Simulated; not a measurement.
# The cluster Mg₃H₅−: inputs that go wrong

3 inputs were typed for the cluster Mg₃H₅−. Each is run as it stands; the log then has to tell whether the result can be used.

Method: the settings change from run to run; program: unnamed code, Gaussian basis.

1 further run of the same task is left out (set aside as unsound or not needed). Runs told in other sessions of the task aren't counted.

## Step 1: The molecule

The structure was relaxed beforehand with r2SCAN-D4 in a triple-zeta def2 set.

8 atoms, charge -1, spin multiplicity 1.

Atoms are counted from 1 here; the program's logs count them from 0.

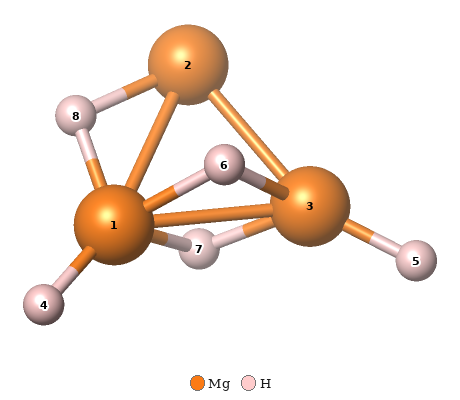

The geometry (magnesium orange, hydrogen pink); atoms are numbered from 1 in the order of the file.

## Step 2: Attempt 1

Input file in.yaml:

```yaml
crystal:
  periodic: [false, false, false]
  atoms:
    - {symbol: Mg, position_ang: [-0.511005, -1.104558, -0.527769]}
    - {symbol: Mg, position_ang: [1.052324, -0.445435, 1.927070]}
    - {symbol: Mg, position_ang: [0.351871, 1.628949, 0.095997]}
    - {symbol: H, position_ang: [-1.412251, -1.908103, -1.811756]}
    - {symbol: H, position_ang: [0.300407, 3.270122, -0.497531]}
    - {symbol: H, position_ang: [1.048828, 0.045071, -0.708457]}
    - {symbol: H, position_ang: [-1.064690, 0.428332, 0.535273]}
    - {symbol: H, position_ang: [0.234516, -1.914368, 0.987174]}
basis:
  gaussian: {orbitals: "6-31++G**", fitting: {mean_field: cc-pVTZ-jkfit}}
total_charge: -1
hamiltonian: {xc: {name: HSE06}, dispersion: d3bjatm}
scf: {omitted_lower_state_checks: [starts]}
output: {forces: true}
```

Started as:

```bash
> dft run in.yaml --threads 4 --pin off --events-out ev --progress --plain --max-ram 3916MiB
```

Log:

```text
Functional definition: HSE06
  name "HSE06"
  cite "Heyd, Scuseria & Ernzerhof, J. Chem. Phys. 118, 8207 (2003) doi:10.1063/1.1564060"
  cite "Krukau, Vydrov, Izmaylov & Scuseria, J. Chem. Phys. 125, 224106 (2006) doi:10.1063/1.2404663"
  cite "Heyd & Scuseria, J. Chem. Phys. 120, 7274 (2004) doi:10.1063/1.1668634"
  cite "Ernzerhof & Perdew, J. Chem. Phys. 109, 3313 (1998) doi:10.1063/1.476928"
  cite "Perdew, Burke & Ernzerhof, Phys. Rev. Lett. 77, 3865 (1996) doi:10.1103/PhysRevLett.77.3865"
  parent pbe
  parameter a = 0.25
  parameter omega = 0.11/bohr
  # The whole range is PBE's own exchange, as in plane waves. The composition of these papers is wPBEh.
  exchange = pbe_x - a*pbe_x_sr(omega) + a*exact_x_sr(omega)
  correlation = pbe_c
these checks for a lower state are left out or cut short: starts
Error: <dir> the basis set cc-pVTZ-JKFIT has no functions for Mg
```

It took 0.1 s on 4 threads of Arm Neoverse V2, shared host.

**Diagnosis.** The program refused the input. The fitting set named has no entry for an element of this molecule. Cure: leave the fitting key out, or name a set that covers all elements and suits the basis.

## Step 3: Attempt 2

Input file in.yaml:

```yaml
crystal:
  periodic: [false, false, false]
  atoms:
    - {symbol: Mg, position_ang: [-0.511005, -1.104558, -0.527769]}
    - {symbol: Mg, position_ang: [1.052324, -0.445435, 1.927070]}
    - {symbol: Mg, position_ang: [0.351871, 1.628949, 0.095997]}
    - {symbol: H, position_ang: [-1.412251, -1.908103, -1.811756]}
    - {symbol: H, position_ang: [0.300407, 3.270122, -0.497531]}
    - {symbol: H, position_ang: [1.048828, 0.045071, -0.708457]}
    - {symbol: H, position_ang: [-1.064690, 0.428332, 0.535273]}
    - {symbol: H, position_ang: [0.234516, -1.914368, 0.987174]}
basis:
  gaussian: {orbitals: def2-mTZVP, final_grid: {core_spheres: 20, valence_spheres: 16, degree: 47}}
total_charge: -1
hamiltonian: {xc: {name: r2SCAN0}}
multiplicity: 3
output: {forces: true}
```

The command is unchanged.

Log:

```text
Error: YAML parse error: error: line 16 column 1: unknown field `multiplicity`, expected one of crystal, accuracy, basis, kpoints, hamiltonian, magnetization, projection, total_charge, correlation, batch, efield, external_charges, scf, relax, neb, saddle, md, ramp, phonons, dielectric, real_time, elastic, magnetic_configurations, gw, evaluate, workflow, output, checkpoint, execution
  --> <input>:16:1
   |
14 | total_charge: -1
15 | hamiltonian: {xc: {name: r2SCAN0}}
16 | multiplicity: 3
   | ^ unknown field `multiplicity`, expected one of crystal, accuracy, basis, kpoints, hamiltonian, magnetization, projection, total_charge, correlation, batch, efield, external_charges, scf, relax, neb, saddle, md, ramp, phonons, dielectric, real_time, elastic, magnetic_configurations, gw, evaluate, workflow, output, checkpoint, execution
17 | output: {forces: true}
   |
```

It took 0.05 s on 4 threads of Arm Neoverse V2, shared host.

What is wrong: Refused before any calculation. The input holds a key that doesn't belong there. Cure: remove the key, or spell it as the input reference has it.

## Step 4: Attempt 3

Input file in.yaml:

```yaml
crystal:
  periodic: [false, false, false]
  atoms:
    - {symbol: Mg, position_ang: [-0.610428, -1.256022, -0.441413]}
    - {symbol: Mg, position_ang: [1.015352, -0.482748, 1.968908]}
    - {symbol: Mg, position_ang: [0.306242, 1.408622, 0.207030]}
    - {symbol: H, position_ang: [-1.347757, -2.088857, -1.809340]}
    - {symbol: H, position_ang: [0.361824, 3.164360, -0.493498]}
    - {symbol: H, position_ang: [1.165459, -0.020800, -0.829933]}
    - {symbol: H, position_ang: [-1.104211, 0.578982, 0.490669]}
    - {symbol: H, position_ang: [0.163957, -2.065626, 0.964815]}
basis:
  gaussian: {orbitals: def2-TZVP, fitting: {mean_field: def2-universal-jkfit}}
total_charge: -1
hamiltonian: {xc: {name: wPBEh}}
scf: {lower_state_search: off}
relax: {f_tol: 0.001, max_steps: 2}
output: {forces: true}
```

The command is unchanged.

Log:

```text
Functional definition: wPBEh
  name "wPBEh"
  cite "Heyd, Scuseria & Ernzerhof, J. Chem. Phys. 118, 8207 (2003) doi:10.1063/1.1564060"
  cite "Krukau, Vydrov, Izmaylov & Scuseria, J. Chem. Phys. 125, 224106 (2006) doi:10.1063/1.2404663"
  cite "Heyd & Scuseria, J. Chem. Phys. 120, 7274 (2004) doi:10.1063/1.1668634"
  cite "Ernzerhof & Perdew, J. Chem. Phys. 109, 3313 (1998) doi:10.1063/1.476928"
  cite "Perdew, Burke & Ernzerhof, Phys. Rev. Lett. 77, 3865 (1996) doi:10.1103/PhysRevLett.77.3865"
  parent pbe
  parameter a = 0.25
  parameter omega = 0.11/bohr
  exchange = wpbe_x - a*pbe_x_sr(omega) + a*exact_x_sr(omega)
  correlation = pbe_c
these checks for a lower state are left out or cut short: stability, starts, cluster_reference, orbital_swaps, neighbouring_geometries, increment
426 factors; integrals over basis functions are off by at most 9.7e-1 eV
426 factors; integrals over basis functions are off by at most 2.3e-7 eV
mean field evaluation 1: about -16405.8152 eV, gradient 1.7e1 eV
mean field evaluation 2: about -16406.4463 eV, gradient 1.1e1 eV
mean field evaluation 4: about -16407.0035 eV, gradient 6.2e-1 eV
mean field evaluation 8: about -16407.0053 eV, gradient 9.3e-3 eV
mean field evaluation 16: about -16407.0053 eV, gradient 1.3e-6 eV
mean field -16407.00526171 eV, -602.9463223001 hartree, gradient 1.3e-6 eV, S^2 0.000000; 0 other end points of the search recorded, 0 dependent functions left out
the calculation of the forces begins
reference -16407.00531680 eV, -602.9463243249 hartree; 21, 21 occupied and 105, 105 virtual orbitals, 426 factors
relax step   1: F+E_penalty+E_count = -16407.00526171 eV  Δ(F+E_penalty+E_count) = +0.000e0 eV  max|allowed force component| = 2.134e0 eV/Å  Δτ_max = 0.0000 Å  (14 SCF iters, accepted)
these checks for a lower state are left out or cut short: stability, starts, cluster_reference, orbital_swaps, neighbouring_geometries, increment
426 factors; integrals over basis functions are off by at most 9.3e-1 eV
426 factors; integrals over basis functions are off by at most 2.3e-7 eV
mean field -16407.50184514 eV, -602.9645714048 hartree, gradient 1.0e-6 eV, S^2 0.000000; 0 other end points of the search recorded, 0 dependent functions left out
the calculation of the forces begins
reference -16407.50189940 eV, -602.9645733986 hartree; 21, 21 occupied and 105, 105 virtual orbitals, 426 factors
relax step   2: F+E_penalty+E_count = -16407.50184514 eV  Δ(F+E_penalty+E_count) = -4.966e-1 eV  max|allowed force component| = 3.719e-1 eV/Å  Δτ_max = 0.1948 Å  (19 SCF iters, accepted)
Error: geometry relaxation did not converge after 2 steps: max|allowed force component| = 3.72e-1 eV/Å (threshold 1.0e-3). Raise `relax.max_steps` over both its present limit and 2, loosen `relax.f_tol`, or start from a geometry closer to equilibrium. Where this run's directory can be resumed (`checkpoint.write`), a resume goes on for up to `relax.max_steps` more
```

Wall time 1.6 s (4 threads of Arm Neoverse V2, shared host).

Diagnosis: It stopped unconverged. The relaxation is allowed too few steps for its threshold. The start was also shaken off the relaxed geometry, so there is far to go. Cure: raise relax.max_steps.

## Step 5: Summary

```tsv
attempt	level	ended	cause	time
1	HSE06/6-31++G**	refused	the fitting set named has no entry for an element of this molecule	0.1 s
2	r2SCAN0/def2-mTZVP	refused	the input holds a key that doesn't belong there	0.05 s
3	wPBEh/def2-TZVP	not converged	the relaxation is allowed too few steps for its threshold	1.6 s
```

2 refused, 1 not converged. A refusal costs next to no computing time.
